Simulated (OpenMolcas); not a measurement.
Multiconfigurational calculation, with input and output: Cu³⁺

- system: Cu³⁺, among 5 point charges of −2.5 e at 2.08 Å, square pyramid (C4v), axial distortion 1.19, whose field is part of the energies.
- method: state-averaged SS-CASPT2, IPEA shift 0.25, imaginary shift 0.1 hartree, closed shells 3s 3p correlated, active space 8 electrons in the shell 3d, basis ANO-RCC-VDZP, DKH2 scalar Hamiltonian, spin-orbit coupling by RASSI with atomic mean-field integrals (OpenMolcas)

### Input file
```
&GATEWAY
Coord
1

Cu 0.0 0.0 0.0
Basis=ANO-RCC-VDZP
Group=NoSym
NoMove
AngMom=0.0 0.0 0.0
AMFI
XField
5 Angstrom 0
2.080000 0.000000 0.000000 -2.500000
0.000000 2.080000 0.000000 -2.500000
-2.080000 0.000000 0.000000 -2.500000
0.000000 -2.080000 0.000000 -2.500000
0.000000 0.000000 2.475200 -2.500000
&SEWARD
&RASSCF
FileOrb=start.orb
Symmetry=1
Spin=3
nActEl=8 0 0
Inactive=9
Ras2=5
CIRoot=10 10 1
SDav=10
CIMx=300
Iter=120 100
PrWF=0.3
OrbListing=Nothing
MaxOrb=0
>>> COPY $Project.JobIph JOB001
&RASSCF
FileOrb=start.orb
Symmetry=1
Spin=1
nActEl=8 0 0
Inactive=9
Ras2=5
CIRoot=15 15 1
SDav=15
CIMx=300
Iter=120 100
PrWF=0.3
OrbListing=Nothing
MaxOrb=0
>>> COPY $Project.JobIph JOB002
&RASSI
NrOfJobIphs=2 10 15
1 2 3 4 5 6 7 8 9 10
1 2 3 4 5 6 7 8 9 10 11 12 13 14 15
IphNames
JOB001
JOB002
EJob
SpinOrbit
DIPRint=1.0
SOCoupling=1000.0
Subsets=2
Property=9
'ANGMOM' 1 'ANGMOM' 2 'ANGMOM' 3 'MLTPL  1' 1 'MLTPL  1' 2 'MLTPL  1' 3
'AMFI' 1 'AMFI' 2 'AMFI' 3
SOProperty=3
'ANGMOM' 1 'ANGMOM' 2 'ANGMOM' 3
>>> COPY JOB001 $Project.JobIph
&CASPT2
Multistate=10 1 2 3 4 5 6 7 8 9 10
NoMult
Frozen=5
IPEA=0.25
Imaginary=0.1
MaxIter=60
WThr=0.0 0.3 0.05
PrWF=0.5
NoMix
>>> COPY JOB002 $Project.JobIph
&CASPT2
Multistate=15 1 2 3 4 5 6 7 8 9 10 11 12 13 14 15
NoMult
Frozen=5
IPEA=0.25
Imaginary=0.1
MaxIter=60
WThr=0.0 0.3 0.05
PrWF=0.5
NoMix
```

The file start.orb holds starting orbitals from an earlier step. A driver script formed the levels outside the program, from RASSI's spin-orbit matrix and the CASPT2 energies (for multi-state variants, the effective Hamiltonian), averaged over the components of each term or state. The log and the time are those of the CASPT2 step.

Run as:
```bash
OMP_NUM_THREADS=1 MOLCAS_MEM=1689 MOLCAS_PROJECT=a pymolcas a.inp > a.log  # once for each step of the input, in one work folder
```

### The program's output (extracts)
```
--- CASPT2 ---
Orbital specifications:
      -----------------------

      Symmetry species                           1
                                                 a
      Frozen orbitals                            5
      Inactive orbitals                          4
      Active orbitals                            5
      Secondary orbitals                        20
      Deleted orbitals                           0
      Number of basis functions                 34
Type of calculation                        SS-CASPT2
      Fock operator                              state-specific
      IPEA shift                                 0.25
      Real shift                                 0.00
      Imaginary shift                            0.10
      The input orbitals will be transformed to quasi-canonical
Reference energy:       -1660.1752511264
      E2 (Non-variational):      -0.4220003114
      Shift correction:          -0.0000843004
      E2 (Variational):          -0.4220846118
      Total energy:           -1660.5973357382
      Residual norm:              0.0000001985
      Reference weight:           0.94848
      Contributions to the CASPT2 correlation energy
      Active & Virtual Only:         -0.2057896936
      One Inactive Excited:          -0.1668191403
      Two Inactive Excited:          -0.0493914775
Reference energy:       -1660.1752511264
      E2 (Non-variational):      -0.4220003088
      Shift correction:          -0.0000843004
      E2 (Variational):          -0.4220846092
      Total energy:           -1660.5973357356
      Residual norm:              0.0000001985
      Reference weight:           0.94848
      Contributions to the CASPT2 correlation energy
      Active & Virtual Only:         -0.2057896914
      One Inactive Excited:          -0.1668191400
      Two Inactive Excited:          -0.0493914775
::    CASPT2 Root  1     Total energy:  -1660.59733574
::    CASPT2 Root  2     Total energy:  -1660.59733574
::    CASPT2 Root  3     Total energy:  -1660.59056860
::    CASPT2 Root  4     Total energy:  -1660.58684349
::    CASPT2 Root  5     Total energy:  -1660.57585373
::    CASPT2 Root  6     Total energy:  -1660.57755526
::    CASPT2 Root  7     Total energy:  -1660.57755527
::    CASPT2 Root  8     Total energy:  -1660.51486746
::    CASPT2 Root  9     Total energy:  -1660.47601716
::    CASPT2 Root 10     Total energy:  -1660.47601726
--- CASPT2 ---
Orbital specifications:
      -----------------------

      Symmetry species                           1
                                                 a
      Frozen orbitals                            5
      Inactive orbitals                          4
      Active orbitals                            5
      Secondary orbitals                        20
      Deleted orbitals                           0
      Number of basis functions                 34
Type of calculation                        SS-CASPT2
      Fock operator                              state-specific
      IPEA shift                                 0.25
      Real shift                                 0.00
      Imaginary shift                            0.10
      The input orbitals will be transformed to quasi-canonical
Reference energy:       -1660.1001550287
      E2 (Non-variational):      -0.4346931549
      Shift correction:          -0.0000884152
      E2 (Variational):          -0.4347815701
      Total energy:           -1660.5349365988
      Residual norm:              0.0000000799
      Reference weight:           0.94659
      Contributions to the CASPT2 correlation energy
      Active & Virtual Only:         -0.2110019242
      One Inactive Excited:          -0.1673518434
      Two Inactive Excited:          -0.0563393873
Reference energy:       -1660.0879292723
      E2 (Non-variational):      -0.4359079083
      Shift correction:          -0.0000885131
      E2 (Variational):          -0.4359964214
      Total energy:           -1660.5239256937
      Residual norm:              0.0000001016
      Reference weight:           0.94623
      Contributions to the CASPT2 correlation energy
      Active & Virtual Only:         -0.2104362997
      One Inactive Excited:          -0.1683836411
      Two Inactive Excited:          -0.0570879675
::    CASPT2 Root  1     Total energy:  -1660.53493660
::    CASPT2 Root  2     Total energy:  -1660.52392569
::    CASPT2 Root  3     Total energy:  -1660.52392570
::    CASPT2 Root  4     Total energy:  -1660.51179700
::    CASPT2 Root  5     Total energy:  -1660.50301012
::    CASPT2 Root  6     Total energy:  -1660.50227386
::    CASPT2 Root  7     Total energy:  -1660.49705217
::    CASPT2 Root  8     Total energy:  -1660.47362247
::    CASPT2 Root  9     Total energy:  -1660.47362247
::    CASPT2 Root 10     Total energy:  -1660.44914542
::    CASPT2 Root 11     Total energy:  -1660.44716267
::    CASPT2 Root 12     Total energy:  -1660.43398645
::    CASPT2 Root 13     Total energy:  -1660.43398645
::    CASPT2 Root 14     Total energy:  -1660.43048082
::    CASPT2 Root 15     Total energy:  -1660.30351686
```

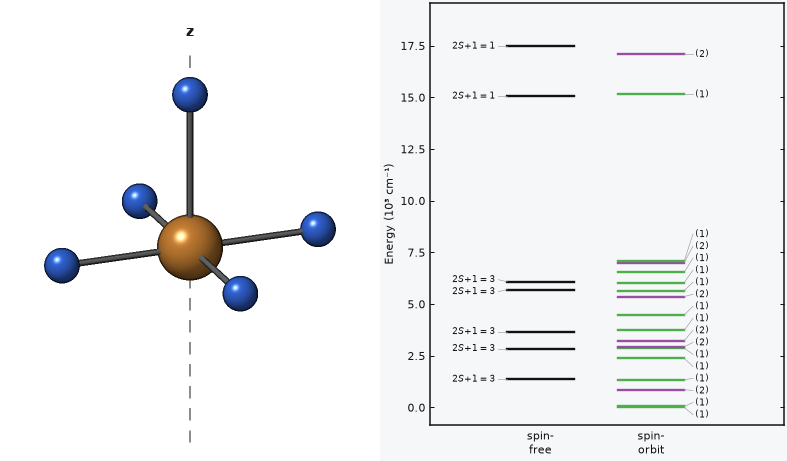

Cu³⁺ (3d⁸) among 5 point charges of −2.5 e at 2.08 Å, arranged as: square pyramid (C4v), axial distortion 1.19, with its levels. Labels give the representation in O, Td, D4 or D3 as the site allows (double group for half-integer spin) where it could be assigned and, in brackets, the degeneracy; spin-free states, where drawn, share the zero of the spin-orbit levels. The ground level is non-degenerate, 100 % from states of spin multiplicity 3. The next level lies at 48 cm⁻¹.

### Key numbers

- outcome: converged
- energy of the lowest spin-free term: −1660.59734 hartree
- energy of the lowest spin-orbit level: −1660.60353 hartree
- CASPT2 correlation energy: −0.4221 hartree
- largest spread among components of a term: 0.0 cm⁻¹
- lowest reference weight: 0.942
- hardware: 1 thread of Arm Neoverse V2, 24 GiB of memory available, shared host
- wall time: 1.9 s

### Remarks

Caveats: point charges lack covalency, field too small at true ligand charges.
